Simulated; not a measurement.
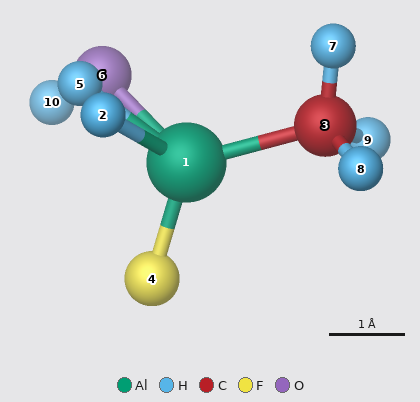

Figure 1. The starting structure (ball-and-stick view, seen at a tilt; atoms are numbered from 1 in the order of the input). Sticks mark near contacts. Bond lengths as drawn: Al–C 1.93 Å, Al–F 1.66 Å, Al–H 1.77 to 1.79 Å, Al–O 1.85 Å, C–H 1.09 Å and H–O 0.96 to 1.22 Å.

## Run report: CH$_{6}$AlFO, geometry relaxation (part 1 of 2)

- system: CH$_{6}$AlFO
- method: RKS PBE-D4/def2-SVP

Figures and captions count atoms from 1; the log counts them from 0 in places.

### Input file
```yaml
crystal:
  periodic: [false, false, false]
  atoms:
    - {symbol: Al, position_ang: [-0.479260, -0.020887, -0.177862]}
    - {symbol: H, position_ang: [-0.476292, 1.686755, -0.635772]}
    - {symbol: C, position_ang: [0.378455, -0.432502, 1.502285]}
    - {symbol: F, position_ang: [-1.943870, -0.673391, -0.602808]}
    - {symbol: H, position_ang: [0.083290, 1.167155, -1.392928]}
    - {symbol: O, position_ang: [0.565084, 0.088293, -1.704139]}
    - {symbol: H, position_ang: [1.331343, 0.092762, 1.606337]}
    - {symbol: H, position_ang: [-0.250524, -0.154446, 2.352354]}
    - {symbol: H, position_ang: [0.579353, -1.505192, 1.586350]}
    - {symbol: H, position_ang: [0.212321, -0.248547, -2.533818]}
basis:
  gaussian: {orbitals: def2-SVP}
hamiltonian: {xc: pbe, dispersion: d4}
relax: {f_tol: 0.03, max_steps: 60, escape_saddle: false}
```

Run as:
```bash
dft run in.yaml --threads 4 --pin off --events-out ev --progress --plain --max-ram 9574MiB
```

### What the program printed
```
Functional definition: PBE
  name "PBE"
  cite "Perdew, Burke & Ernzerhof, Phys. Rev. Lett. 77, 3865 (1996) doi:10.1103/PhysRevLett.77.3865"
  parent pbe
  parameter kappa = 0.804
  parameter beta = 0.06672455060314922
  exchange = pbe_x(kappa = kappa, mu = beta*pi^2/3)
  correlation = pbe_c(beta = beta)
990 factors; their error is unknown
mean field evaluation 1: about -12467.9283 eV, gradient 8.0e1 eV
mean field evaluation 2: about -12438.4675 eV, gradient 1.4e2 eV
mean field evaluation 4: about -12480.8207 eV, gradient 9.9e0 eV
mean field evaluation 8: about -12481.0533 eV, gradient 1.4e-1 eV
mean field evaluation 16: about -12481.0094 eV, gradient 6.5e-5 eV
mean field -12481.00940864 eV, -458.6686358356 hartree, gradient 6.5e-5 eV, S^2 0.000000; 0 other end points of the search recorded, 0 dependent functions left out
the calculation of the forces begins
reference -12481.00944895 eV, -458.6686373169 hartree; 21, 21 occupied and 69, 69 virtual orbitals, 990 factors
relax step   1: F+E_penalty+E_count = -12481.15265424 eV  Δ(F+E_penalty+E_count) = +0.000e0 eV  max|allowed force component| = 8.169e-1 eV/Å  Δτ_max = 0.0000 Å  (25 SCF iters, accepted)
these checks for a lower state are left out or cut short: starts, cluster_reference, orbital_swaps, neighbouring_geometries, increment
990 factors; their error is unknown
mean field -12481.04789711 eV, -458.6700502606 hartree, gradient 8.7e-6 eV, S^2 0.000000; 0 other end points of the search recorded, 0 dependent functions left out
[... from here on the field's lines of each further geometry are left out, up to the last ...]
relax step   2: F+E_penalty+E_count = -12481.19057416 eV  Δ(F+E_penalty+E_count) = -3.792e-2 eV  max|allowed force component| = 4.526e-1 eV/Å  Δτ_max = 0.0228 Å  (29 SCF iters, accepted)
relax step   3: F+E_penalty+E_count = -12481.20086761 eV  Δ(F+E_penalty+E_count) = -1.029e-2 eV  max|allowed force component| = 1.458e-1 eV/Å  Δτ_max = 0.0247 Å  (30 SCF iters, accepted)
relax step   4: F+E_penalty+E_count = -12481.20295892 eV  Δ(F+E_penalty+E_count) = -2.091e-3 eV  max|allowed force component| = 1.218e-1 eV/Å  Δτ_max = 0.0097 Å  (30 SCF iters, accepted)
relax step   5: F+E_penalty+E_count = -12481.20532140 eV  Δ(F+E_penalty+E_count) = -2.362e-3 eV  max|allowed force component| = 1.704e-1 eV/Å  Δτ_max = 0.0098 Å  (29 SCF iters, accepted)
relax step   6: F+E_penalty+E_count = -12481.21801922 eV  Δ(F+E_penalty+E_count) = -1.270e-2 eV  max|allowed force component| = 4.526e-1 eV/Å  Δτ_max = 0.0568 Å  (28 SCF iters, accepted)
relax step   7: F+E_penalty+E_count = -12481.23769745 eV  Δ(F+E_penalty+E_count) = -1.968e-2 eV  max|allowed force component| = 5.308e-1 eV/Å  Δτ_max = 0.0320 Å  (29 SCF iters, accepted)
relax step   8: F+E_penalty+E_count = -12481.27504380 eV  Δ(F+E_penalty+E_count) = -3.735e-2 eV  max|allowed force component| = 1.218e0 eV/Å  Δτ_max = 0.1807 Å  (35 SCF iters, accepted)
relax step   9: F+E_penalty+E_count = -12481.32074090 eV  Δ(F+E_penalty+E_count) = -4.570e-2 eV  max|allowed force component| = 6.382e-1 eV/Å  Δτ_max = 0.0768 Å  (27 SCF iters, accepted)
relax step  10: F+E_penalty+E_count = -12481.44927635 eV  Δ(F+E_penalty+E_count) = -1.285e-1 eV  max|allowed force component| = 6.650e-1 eV/Å  Δτ_max = 0.1551 Å  (28 SCF iters, accepted)
relax step  11: F+E_penalty+E_count = -12481.52778756 eV  Δ(F+E_penalty+E_count) = -7.851e-2 eV  max|allowed force component| = 1.264e0 eV/Å  Δτ_max = 0.1953 Å  (28 SCF iters, accepted)
relax step  12: F+E_penalty+E_count = -12481.57738995 eV  Δ(F+E_penalty+E_count) = -4.960e-2 eV  max|allowed force component| = 1.852e0 eV/Å  Δτ_max = 0.1830 Å  (26 SCF iters, accepted)
relax step  13: F+E_penalty+E_count = -12481.63254885 eV  Δ(F+E_penalty+E_count) = -5.516e-2 eV  max|allowed force component| = 5.471e-1 eV/Å  Δτ_max = 0.0684 Å  (27 SCF iters, accepted)
relax step  14: F+E_penalty+E_count = -12481.65831298 eV  Δ(F+E_penalty+E_count) = -2.576e-2 eV  max|allowed force component| = 7.998e-1 eV/Å  Δτ_max = 0.1238 Å  (26 SCF iters, accepted)
relax step  15: F+E_penalty+E_count = -12481.67760706 eV  Δ(F+E_penalty+E_count) = -1.929e-2 eV  max|allowed force component| = 3.845e-1 eV/Å  Δτ_max = 0.0814 Å  (27 SCF iters, accepted)
relax step  16: F+E_penalty+E_count = -12481.69476534 eV  Δ(F+E_penalty+E_count) = -1.716e-2 eV  max|allowed force component| = 1.576e-1 eV/Å  Δτ_max = 0.0652 Å  (27 SCF iters, accepted)
relax step  17: F+E_penalty+E_count = -12481.68948598 eV  Δ(F+E_penalty+E_count) = +5.279e-3 eV  max|allowed force component| = 2.416e-1 eV/Å  Δτ_max = 0.0885 Å  (27 SCF iters, rejected (line search))
relax step  18: F+E_penalty+E_count = -12481.70089124 eV  Δ(F+E_penalty+E_count) = -6.126e-3 eV  max|allowed force component| = 5.332e-2 eV/Å  Δτ_max = 0.0433 Å  (27 SCF iters, accepted)
relax step  19: F+E_penalty+E_count = -12481.70639268 eV  Δ(F+E_penalty+E_count) = -5.501e-3 eV  max|allowed force component| = 1.439e-1 eV/Å  Δτ_max = 0.0927 Å  (27 SCF iters, accepted)
relax step  20: F+E_penalty+E_count = -12481.70803756 eV  Δ(F+E_penalty+E_count) = -1.645e-3 eV  max|allowed force component| = 5.802e-2 eV/Å  Δτ_max = 0.0471 Å  (28 SCF iters, accepted)
the calculation of the forces begins
reference -12481.56754714 eV, -458.6891470471 hartree; 21, 21 occupied and 69, 69 virtual orbitals, 990 factors
relax step  21: F+E_penalty+E_count = -12481.70829635 eV  Δ(F+E_penalty+E_count) = -2.588e-4 eV  max|allowed force component| = 2.234e-2 eV/Å  Δτ_max = 0.0122 Å  (27 SCF iters, accepted)
990 factors; their error is unknown
mean field evaluation 160: about -12481.5675 eV, gradient 1.5e-5 eV
```

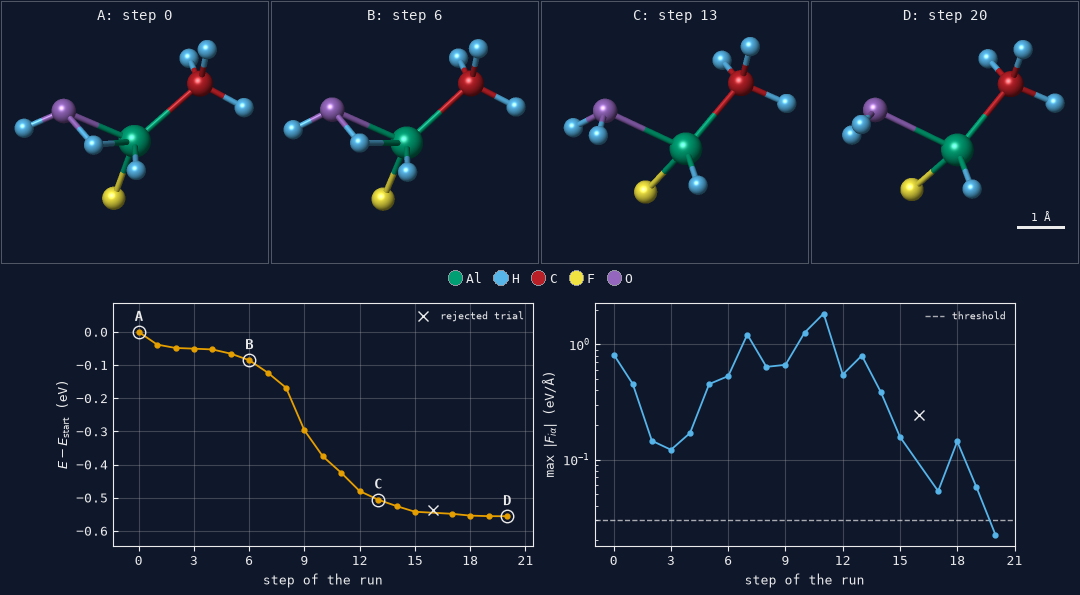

Figure 2. Frames of the relaxation (ball-and-stick view, seen at a tilt) above the curves, on which the letters mark them (the first geometry is step 0 here and step 1 in the log).

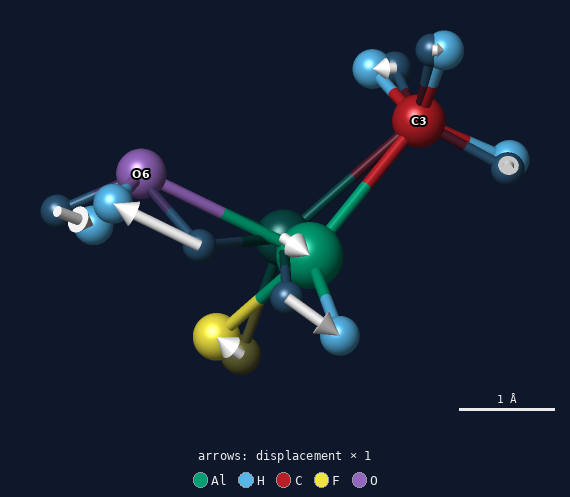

Figure 3. Start (faint) and end (solid) with the displacements as white arrows, at true length (ball-and-stick view, seen at a tilt). The two geometries are laid on each other by the best rigid fit. The energy falls by 0.556 eV in 20 geometry steps. The largest force component goes from 0.82 to 0.022 eV/Å. The line search rejected the trial step at point 16 (counted from 0) and went back. The atom that moves furthest after the best rigid fit is H5 (1.02 Å). By element the largest moves are H 1.02 Å, Al 0.43 Å, F 0.35 Å, O 0.04 Å, C 0.02 Å. Among the contacts that change: Al1–H5 1.790 → 2.577 Å, H5–O6 1.222 → 0.978 Å, Al1–O6 1.853 → 2.048 Å, Al1–H2 1.768 → 1.609 Å. Bonds break: Al1–H5 (1.79 → 2.58 Å). Among the angles that change: Al1–O6–H5 67.7° → 111.8°, Al1–O6–H10 118.9° → 91.7°, H2–Al1–O6 74.3° → 99.6°. (Atoms are counted from 1 in the order of the input.)

```
mean field -12481.56750778 eV, -458.6891456005 hartree, gradient 1.5e-5 eV, S^2 0.000000; 1 other end points of the search recorded, 0 dependent functions left out
the calculation of the forces begins
reference -12481.56754714 eV, -458.6891470471 hartree; 21, 21 occupied and 69, 69 virtual orbitals, 990 factors
Total energy: -12481.70833571 eV, -458.6943209317 hartree
Atom 0 at    -0.583616     0.357201    -0.008613 Å, force     0.007922     0.003260     0.003940 eV/Å
Atom 1 at    -0.928530     1.921488    -0.159444 Å, force     0.003694    -0.002058    -0.002781 eV/Å
Atom 2 at     0.375580    -0.421598     1.509951 Å, force     0.005980     0.001044    -0.005186 eV/Å
Atom 3 at    -1.688208    -0.673339    -0.845666 Å, force    -0.022336    -0.012940     0.004126 eV/Å
Atom 4 at     0.627552     0.918332    -2.212641 Å, force     0.002345     0.004620    -0.002014 eV/Å
Atom 5 at     0.581982     0.103816    -1.673020 Å, force     0.018487     0.009842    -0.003521 eV/Å
Atom 6 at     1.318632     0.125061     1.726065 Å, force    -0.007548    -0.003093     0.001168 eV/Å
Atom 7 at    -0.233699    -0.386278     2.438476 Å, force    -0.000621    -0.001527    -0.005812 eV/Å
Atom 8 at     0.636826    -1.485949     1.330806 Å, force    -0.000793     0.004309     0.000916 eV/Å
Atom 9 at    -0.106619    -0.458734    -2.105915 Å, force    -0.007130    -0.003457     0.009164 eV/Å
Dipole moment:     0.414658     0.123484    -0.540648 e Å
```

### Trajectory as extended XYZ (Å, eV, eV/Å), 21 frames, from step=1 to step=21
```
10
Properties=species:S:1:pos:R:3:forces:R:3 step=1 energy=-12481.15265
Al   -0.4793   -0.0209   -0.1779    0.4021   0.2235   0.5830
H    -0.4763    1.6868   -0.6358   -0.0690   0.1614   0.0926
C     0.3785   -0.4325    1.5023   -0.1529   0.0818  -0.3427
F    -1.9439   -0.6734   -0.6028   -0.8169  -0.3738  -0.2312
H     0.0833    1.1672   -1.3929   -0.0128   0.2432  -0.1331
O     0.5651    0.0883   -1.7041    0.6686  -0.0068   0.1876
H     1.3313    0.0928    1.6063    0.4782   0.2664   0.0560
H    -0.2505   -0.1544    2.3524   -0.3246   0.1487   0.4149
H     0.5794   -1.5052    1.5863    0.0929  -0.5265   0.0264
H     0.2123   -0.2485   -2.5338   -0.2655  -0.2178  -0.6535
10
Properties=species:S:1:pos:R:3:forces:R:3 step=2 energy=-12481.19057
Al   -0.4831   -0.0217   -0.1769    0.2110   0.1804   0.3911
H    -0.4810    1.7038   -0.6222    0.0287  -0.0523  -0.0495
C     0.3803   -0.4328    1.5081   -0.0277   0.0094  -0.0934
F    -1.9578   -0.6836   -0.6032   -0.4526  -0.2123  -0.1338
H     0.0883    1.1726   -1.4064    0.0008   0.0725  -0.0453
O     0.5709    0.0832   -1.7140    0.2629   0.0637  -0.0568
H     1.3439    0.0973    1.6142    0.1255   0.0689   0.0201
H    -0.2577   -0.1500    2.3652   -0.0861   0.0390   0.1140
H     0.5806   -1.5175    1.5913    0.0277  -0.1417   0.0179
H     0.2157   -0.2512   -2.5562   -0.0901  -0.0276  -0.1643
10
Properties=species:S:1:pos:R:3:forces:R:3 step=3 energy=-12481.20087
Al   -0.4884   -0.0205   -0.1689   -0.0142   0.0497   0.0498
H    -0.4781    1.6942   -0.6404   -0.0411   0.0632   0.0700
C     0.3818   -0.4353    1.5173    0.0193  -0.0113   0.0268
F    -1.9738   -0.6973   -0.6006   -0.0250  -0.0142  -0.0085
H     0.0988    1.1816   -1.4174    0.0129  -0.1458  -0.0336
O     0.5747    0.0889   -1.7234    0.0739   0.0106  -0.1378
H     1.3516    0.0958    1.6240   -0.0429  -0.0221  -0.0036
H    -0.2587   -0.1475    2.3787    0.0275  -0.0133  -0.0323
H     0.5806   -1.5261    1.6038   -0.0112   0.0489  -0.0039
H     0.2116   -0.2337   -2.5732    0.0008   0.0345   0.0731
10
Properties=species:S:1:pos:R:3:forces:R:3 step=4 energy=-12481.20296
Al   -0.4893   -0.0175   -0.1678   -0.0457   0.0201   0.0263
H    -0.4784    1.6997   -0.6324   -0.0249  -0.0283   0.0239
C     0.3815   -0.4343    1.5174    0.0077  -0.0111   0.0049
F    -1.9753   -0.6981   -0.6008    0.0345   0.0131   0.0004
H     0.0957    1.1730   -1.4189    0.0744  -0.1218  -0.0777
O     0.5801    0.0874   -1.7282   -0.0097   0.1007   0.0091
H     1.3504    0.0961    1.6246   -0.0142  -0.0061  -0.0029
H    -0.2578   -0.1484    2.3791    0.0073  -0.0031  -0.0135
H     0.5801   -1.5242    1.6023   -0.0037   0.0160  -0.0018
H     0.2128   -0.2338   -2.5755   -0.0256   0.0204   0.0314
10
Properties=species:S:1:pos:R:3:forces:R:3 step=5 energy=-12481.20532
Al   -0.4897   -0.0130   -0.1649   -0.0777   0.0143   0.0148
H    -0.4835    1.6990   -0.6300   -0.0164  -0.0536   0.0260
C     0.3816   -0.4339    1.5184    0.0022  -0.0113  -0.0095
F    -1.9735   -0.6985   -0.6024    0.0620   0.0181   0.0038
H     0.1003    1.1653   -1.4228    0.1158  -0.1517  -0.1367
O     0.5848    0.0881   -1.7313   -0.0488   0.1704   0.0976
H     1.3503    0.0954    1.6260    0.0053   0.0032   0.0000
H    -0.2569   -0.1486    2.3802   -0.0046   0.0030   0.0002
H     0.5786   -1.5235    1.6017    0.0023  -0.0058   0.0009
H     0.2078   -0.2303   -2.5749   -0.0401   0.0135   0.0029
```

Cost: a run of the PBE-D4/def2-SVP relaxation behind this (10 atoms in its input) took 19 s of wall time on 4 threads of Intel Xeon Platinum 8488C. The host was shared, so the time is rough. The program was a development build.
